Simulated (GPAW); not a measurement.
# Angle-resolved view of monolayer T-TaSe2, part 4 of 5

How far below the vacuum do the levels of monolayer T-TaSe2 lie, and where along the normal do they sit? The plain 1×1 cell leaves out the charge-density wave that the real sheet forms. Spin–orbit coupling is left out of the bands unless a step names it.

GPAW 26.7.0; DFT, PBEsol, PAW datasets of GPAW, plane waves, scalar-relativistic.

So far. Step 4 (Bands by layer): The largest force component on a free atom is 0.005 eV/Å, so the atoms are at rest for these settings too. The starting moments died away, so the state found is non-magnetic.

## Step 5: Constant-energy maps

Analysers record intensity over the zone at fixed energy, so the same weights are taken on a square grid of wave vectors.

Contents of run.py:

```python
import json
import numpy as np
from ase import Atoms
from ase.parallel import paropen
from gpaw import GPAW, PW, FermiDirac, Mixer, MixerDif, setup_paths

setup_paths.insert(0, '.')
atoms = Atoms(['Se', 'Ta', 'Se'],
              cell=[[3.492971, 0.0, 0.0], [-1.746485, 3.025002, 0.0], [0.0, 0.0, 18.269615]],
              scaled_positions=[[0.666667, 0.333333, 0.589151], [-0.0, 0.0, 0.500003], [0.333333, 0.666667, 0.410862]],
              pbc=(True, True, True),
              magmoms=[0.0, -0.6, 0.0])
params = dict(mode=PW(420),
              xc='PBEsol',
              kpts={'size': (12, 12, 1), 'gamma': True},
              occupations=FermiDirac(0.05),
              nbands=-8,
              maxiter=200,
              txt='gs.txt',
              mixer=MixerDif(0.05, 8, 80))
atoms.calc = calc = GPAW(**params)
atoms.get_potential_energy()
ef = calc.get_fermi_level()
nk, ns = len(calc.get_ibz_k_points()), calc.get_number_of_spins()
out = dict(free=atoms.get_potential_energy(force_consistent=True), ef=ef, nel=calc.get_number_of_electrons(), cell=atoms.cell[:], frac=atoms.get_scaled_positions(wrap=False),
           eig=[[calc.get_eigenvalues(k, s) for k in range(nk)] for s in range(ns)], forces=atoms.get_forces(apply_constraint=False), moments=atoms.get_magnetic_moments())
out['v'] = calc.get_electrostatic_potential().mean(axis=(0, 1))
kpts = [[0.28397, -0.262085, 0.0], [0.355573, -0.297887, 0.0], [0.427176, -0.333688, 0.0], [0.498779, -0.36949, 0.0], ..., [0.0, 0.0, 0.0]]  # list cut here
bands = calc.fixed_density(kpts=kpts, symmetry='off', txt='bands.txt', convergence={'bands': -2})
out['band_e'] = [[bands.get_eigenvalues(k, s) for k in range(len(kpts))] for s in range(ns)]
bands.write('bands.gpw', mode='all')
with paropen('out.json', 'w') as f:
    json.dump(out, f, default=lambda a: a.tolist())
```

On the command line:

```sh
gpaw-setup -f PBEsol Se > setup.log
gpaw-setup -f PBEsol Ta > setup.log
OMP_NUM_THREADS=1 mpirun -n 4 gpaw python run.py > run.log
```

Numbers of over 12 decimals in the logs are rounded to 6 here.

Output:

```text
__  _  _
 | _ |_)|_||  |
 |__||  | ||/\| - 26.7.0

units:  Angstrom and eV
cores:  4
OpenMP: True

Versions:

Paths:

Git-hashes:

OMP_NUM_THREADS: 1

Environment variables:
  GPAW_CPUPY:          False
  GPAW_DEBUG:          False
  GPAW_MPI_BACKEND:    cgpaw
  GPAW_MPI_OPTIONS:    None
  GPAW_NO_C_EXTENSION: False
  GPAW_NO_GPU_MPI:     False
  GPAW_TRACE:          False
  GPAW_USE_GPUS:       False

Input parameters:
  mode=PW(ecut=420.0),
  kpts=MonkhorstPack(size=(12, 12, 1), gamma=True),
  maxiter=200,
  mixer=Pulay(name='pulay', nmaxold=8, beta=0.05, weight=80, sigma=0.015, g_ss=None),
  nbands=-8,
  occupations=Occupations(name='fermi-dirac', width=0.05, fixmagmom=False),
  xc=XC(name='PBEsol')

Diagonalizing LCAO Hamiltonian
Converting LCAO to pw mode

            Se

       Ta
         Se

Atoms  # Å, Bohr magnetons
|   | symbol |         x |        y |         z |    initial magnetic moments |
|---|--------|-----------|----------|-----------|-----------------------------|
| 0 |     Se |  1.746487 | 1.008333 | 10.763562 | ( 0.0000,  0.0000,  0.0000) |
| 1 |     Ta |  0.000000 | 0.000000 |  9.134862 | ( 0.0000,  0.0000, -0.6000) |
| 2 |     Se | -0.000001 | 2.016669 |  7.506291 | ( 0.0000,  0.0000,  0.0000) |

Unit cell  # Å
| periodic |         x |        y |         z |   lengths |     angles |
|----------|-----------|----------|-----------|-----------|------------|
|      yes |  3.492971 | 0.000000 |  0.000000 |  3.492971 |  90.000000 |
|      yes | -1.746485 | 3.025002 |  0.000000 |  3.492971 |  90.000000 |
|      yes |  0.000000 | 0.000000 | 18.269615 | 18.269615 | 119.999990 |

Number of symmetries: 1
Symmetry operations  # r_c * U_cc + t_c -> r_c
|   | kind |            matrix            |
|---|------|------------------------------|
| 0 |  E   |  1, 0, 0,  0, 1, 0,  0, 0, 1 |

BZ-sampling:
  Number of BZ points: 144
  Number of IBZ points: 74

  Monkhorst-Pack size: [12, 12, 1]
  Monkhorst-Pack shift: [0.041667, 0.041667, 0.0]

K-points  # in reciprocal-cell coordinates
|     |                                coordinates |     weight |
|-----|--------------------------------------------|------------|
|   0 | ( -0.00000000,  -0.00000000,   0.00000000) | 0.00694444 |
|   1 | ( -0.00000000,   0.08333333,   0.00000000) | 0.01388889 |
|   2 | ( -0.00000000,   0.16666667,   0.00000000) | 0.01388889 |
|   3 | ( -0.00000000,   0.25000000,   0.00000000) | 0.01388889 |
|   4 | ( -0.00000000,   0.33333333,   0.00000000) | 0.01388889 |
|   5 | ( -0.00000000,   0.41666667,   0.00000000) | 0.01388889 |
|   6 | ( -0.00000000,   0.50000000,   0.00000000) | 0.00694444 |
|   7 | (  0.08333333,  -0.41666667,   0.00000000) | 0.01388889 |
|   8 | (  0.08333333,  -0.33333333,   0.00000000) | 0.01388889 |
|   9 | (  0.08333333,  -0.25000000,   0.00000000) | 0.01388889 |
| ... |                                            |            |
|  73 | (  0.50000000,   0.50000000,   0.00000000) | 0.00694444 |

Plane wave coefficients: 3800
Cutoff: 420.0 eV

Spin-components: 2 (collinear spins)
Bands:           21
Projectors:      16
Spin-degeneracy: 1
Datatype:        complex128

  Storage: CPU
  Wave functions: 187_126_464 bytes (46_781_616 per core)
  Projectors: 102_474_016 bytes (25_618_504 per core)

Parallelization:
  kpt:    4
  domain: 1
  band:   1

Density:
  Valence electrons: 25.0
  Components: 2
  Grid points: [18 18 90]
  Charge: 0.0  # |e|

Potential:
  Grid points: [18 18 90]

species:
  Se:
    name:    Selenium
    Z:       34.0
    valence: 6
    core:    28
    charge:  0.0  # [|e|]
    compensation charges:
      type: gauss
      rc: 0.27  # [Å]
      lmax: 2
    cutoffs:
      filter: 1.77  # [Å]
      core: 2.67  # [Å]
    projectors
    | kind |    occ | energy [eV] | rcut [Å] |
    |------|--------|-------------|----------|
    |   4s |  2.000 |     -17.281 |    0.847 |
    |   4p |  4.000 |      -6.511 |    1.005 |
    |    s |        |       9.930 |    0.847 |
    |    p |        |      20.700 |    1.005 |
    |    d |        |       0.000 |    0.847 |

    Using partial waves for Se as LCAO basis

  Ta:
    name:    Tantalum
    Z:       73.0
    valence: 13
    core:    60
    charge:  0.0  # [|e|]
    compensation charges:
      type: gauss
      rc: 0.42  # [Å]
      lmax: 2
    cutoffs:
      filter: 2.36  # [Å]
      core: 3.45  # [Å]
    projectors
    | kind |    occ | energy [eV] | rcut [Å] |
    |------|--------|-------------|----------|
    |   5s |  2.000 |     -72.818 |    1.365 |
    |   6s |  2.000 |      -5.457 |    1.365 |
    |   5p |  6.000 |     -39.444 |    1.349 |
    |   6p |  0.000 |      -1.369 |    1.349 |
    |   5d |  3.000 |      -3.632 |    1.307 |
    |    d |        |      23.579 |    1.307 |

    Using partial waves for Ta as LCAO basis

Reference energy: -556162.803519  # eV

eigensolver:
  PPCG
  Converge bands: occupied
  niter=2

density mixing:
  Pulay-Mixer
  Linear mixing parameters: 0.05
  Old densities: 8
  Fourier metric: weight=80, sigma=0.015

occupation numbers:
  Fermi-Dirac:
    width: 0.0500  # eV

poisson solver:
  ecut: 3360.0  # eV

xc functional:
  name: PBEsol with 2 nearest neighbor stencil

Initialization done in: 2.074 s

convergence criteria:
- Maximum [total energy] change in last 3 cyles: 0.0005 eV / valence electron
- Maximum integral of absolute [dens]ity change: 0.0001 electrons / valence electron
- Maximum integral of absolute [eigenst]ate change: 4e-08 eV^2 / valence electron
maximum number of iterations: 200

SCF iterations
|iter     |     time |      energy | eigst |  dens |  magmom |
|---------|----------|-------------|-------|-------|---------|
|iter:   1|       0s |  -20.892016 | +0.00 |       |  -0.5990|
|iter:   2|       6s |  -20.839286 | -1.67 | -1.08 |  -0.5775|
|iter:   3|      11s |  -20.640680 | -1.70 | -1.12 |  -0.4537|
|iter:   4|      17s |  -20.625490 | -2.82 | -1.33 |  -0.4222|
|iter:   5|      23s |  -20.608622 | -2.20 | -1.38 |  -0.2849|
|iter:   6|      28s |  -20.621961 | -2.43 | -1.65 |  -0.1669|
|iter:   7|      34s |  -20.609557 | -2.57 | -1.80 |  -0.1315|
|iter:   8|      40s |  -20.609741c| -4.09 | -2.17 |  -0.0970|
|iter:   9|      46s |  -20.609447c| -3.84 | -2.31 |  -0.0766|
|iter:  10|      51s |  -20.609609c| -5.17 | -2.55 |  -0.0674|
|iter:  11|      57s |  -20.609864c| -5.42 | -2.63 |  -0.0510|
|iter:  12|      62s |  -20.610088c| -5.43 | -2.80 |  -0.0322|
|iter:  13|      68s |  -20.610158c| -5.98 | -2.98 |  -0.0250|
|iter:  14|      73s |  -20.610259c| -5.16 | -3.03 |  -0.0015|
|iter:  15|      79s |  -20.610259c| -6.65 | -3.88 |  -0.0016|
|iter:  16|      84s |  -20.610260c| -6.99 | -3.92 |  -0.0004|
|iter:  17|      89s |  -20.610260c| -7.62c| -4.15c|  -0.0009|

Converged in 17 steps
SCF loop duration: 94.165 s (5.539 s/step)
Energy contributions relative to reference atoms: (reference = -556162.803519)

Energy contributions:
  Kinetic:          20.424013
  Coulomb:         -21.856844
  Zero:             -0.377018
  External:          0.000000
  Xc:              -18.794238
  Entropy:          -0.012346
  Spinorbit:         0.000000
  ----------------------------
  Free energy:     -20.616433
  Extrapolated:    -20.610260

dipole moment: (-6.275063, -10.868785, 0.000114)  # |e|*Ang

Total magnetic moment: (0.000000, 0.000000, -0.000921)

Local magnetic moments
|        x |        y |         z |
|----------|----------|-----------|
| 0.000000 | 0.000000 |  0.000063 |  # Se   0
| 0.000000 | 0.000000 | -0.000643 |  # Ta   1
| 0.000000 | 0.000000 |  0.000063 |  # Se   2

Fermi level: -0.434
Eigenvalues  # (at kpt = [-0.000, -0.000, 0.000])
| band index |      eig [eV] | occ [0-1] |      eig [eV] | occ [0-1] |
|------------|---------------|-----------|---------------|-----------|
|          0 |       -69.070 |     1.000 |       -69.071 |     1.000 |
|        ... |               |           |               |           |
|          4 |       -15.071 |     1.000 |       -15.070 |     1.000 |
|          5 |       -13.904 |     1.000 |       -13.904 |     1.000 |
|          6 |        -6.425 |     1.000 |        -6.425 |     1.000 |
|          7 |        -3.661 |     1.000 |        -3.661 |     1.000 |
|          8 |        -3.661 |     1.000 |        -3.661 |     1.000 |
|          9 |        -2.846 |     1.000 |        -2.846 |     1.000 |
|         10 |        -0.585 |     0.954 |        -0.585 |     0.953 |
|         11 |        -0.585 |     0.954 |        -0.585 |     0.953 |
|         12 |        -0.320 |     0.093 |        -0.321 |     0.094 |
|         13 |        -0.320 |     0.093 |        -0.321 |     0.094 |
|         14 |        -0.234 |     0.018 |        -0.236 |     0.019 |
|         15 |         3.420 |     0.000 |         3.420 |     0.000 |
|         16 |         3.584 |     0.000 |         3.584 |     0.000 |
|         17 |         3.584 |     0.000 |         3.584 |     0.000 |
|         18 |         4.062 |     0.000 |         4.061 |     0.000 |
|         19 |         4.365 |     0.000 |         4.365 |     0.000 |
|         20 |         4.812 |     0.000 |         4.812 |     0.000 |

No gap
No difference between direct/indirect transitions

Forces  # eV/Ang
|        x |        y |        z |
|----------|----------|----------|
| -0.00001 |  0.00001 |  0.00374 |  # Se   0
|  0.00000 | -0.00000 |  0.00137 |  # Ta   1
|  0.00001 | -0.00001 | -0.00512 |  # Se   2

Force computation time: 0.322  # s

timing:  # [seconds]
  Total:  197.850  # ━━━━━━━━━━━━━━━━━━━━━━━━━━━━━━━━━━━━━━━━━━━━━━━━━━━━━━━━
  Init:     1.653  # ╸
  SCF:     94.165  # ━━━━━━━━━━━━━━━━━━━━━━━━━━╸
  Forces:   0.322  #

Max RSS: 395.684  # MiB
```

The job ended after 3.3 min (4 MPI ranks of Arm Neoverse V1, shared host; 13 min of CPU time).

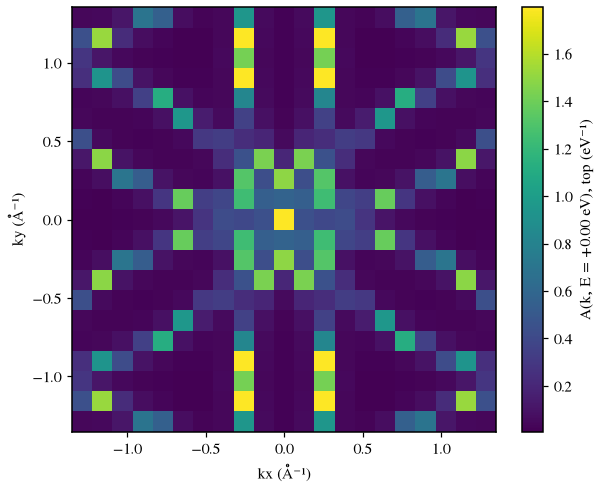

A(k, E = +0.00 eV), top over kx and ky. Zero: Fermi level; centre [0, 0, 0]; axes [1, 0, 0], [0, 1, 0].

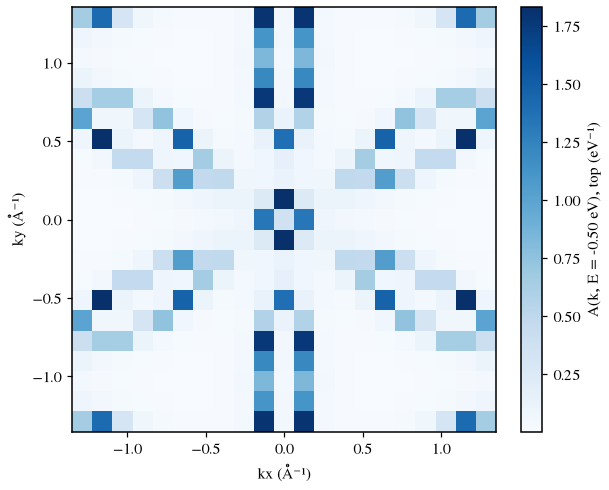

A(k, E = -0.50 eV), top over kx and ky. Zero: Fermi level; centre [0, 0, 0]; axes [1, 0, 0], [0, 1, 0].

Levels are drawn here with a half width of 0.08 eV, so heights of A(k,E) don't compare between steps with other widths.

In the map at +0.00 eV the intensity peaks 0.00 Å⁻¹ from the map's centre (the map runs past the first zone), and 15 % of the points pass 30 % of that peak; the grid step of 0.13 Å⁻¹ is coarse against sharp contours.

(Part 4 of 5 ends here.)

[Logs are printed without paths, hosts, clocks, repeated set-up lines and the standing remarks that a program may print on its own settings, such as how far it seeks lower states.]

[Hosts, paths, dates, database ids (printed as entryN), source tags and the programs' standing remarks are cut or masked in the printed files.]

[Maps of the electrostatic potential energy from the unnamed code leave out the sawtooth potential of an applied field or a dipole correction, so their vacuum need not be flat; work functions include it.]
